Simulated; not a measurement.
# Neighbours in MgAl₂C₂, shell by shell

MgAl₂C₂ in the trigonal space group P3̄m1, a = 3.376 Å and c = 5.775 Å. This is the relaxed structure, by PBEsol.

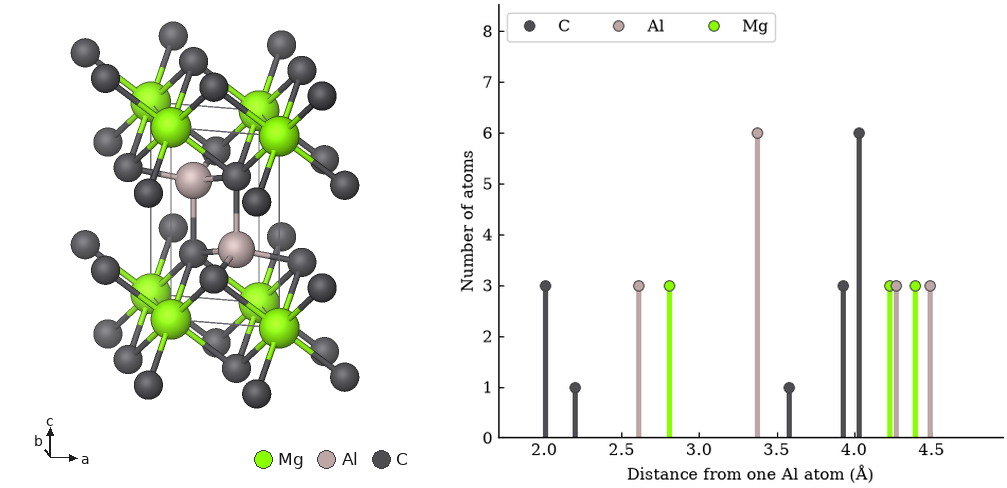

Counting outward from one Al, the atoms come in shells: 3 C at 2.00 Å, 1 C at 2.20 Å, 3 Al at 2.61 Å and 3 Mg at 2.81 Å. These are the distances at which a pair distribution function of the crystal peaks. The nearest other Al atoms lie 2.61 Å away, 1.30 times as far as the first shell.

| distance (Å) | element | atoms |
| --- | --- | --- |
| 2.004 | C | 3 |
| 2.198 | C | 1 |
| 2.608 | Al | 3 |
| 2.808 | Mg | 3 |
| 3.376 | Al | 6 |
| 3.576 | C | 1 |
| 3.926 | C | 3 |
| 4.028 | C | 6 |
| 4.229 | Mg | 3 |
| 4.265 | Al | 3 |
| 4.391 | Mg | 3 |
| 4.488 | Al | 3 |

The run says nothing on whether this crystal structure is the stable one.

Run time: 2.1 s on 4 threads of Intel Xeon 6975P-C (Granite Rapids), shared host (cell relaxation, PBEsol, MgAl2C2, 5 atoms, k-mesh 9×9×5, cutoff 420 eV).
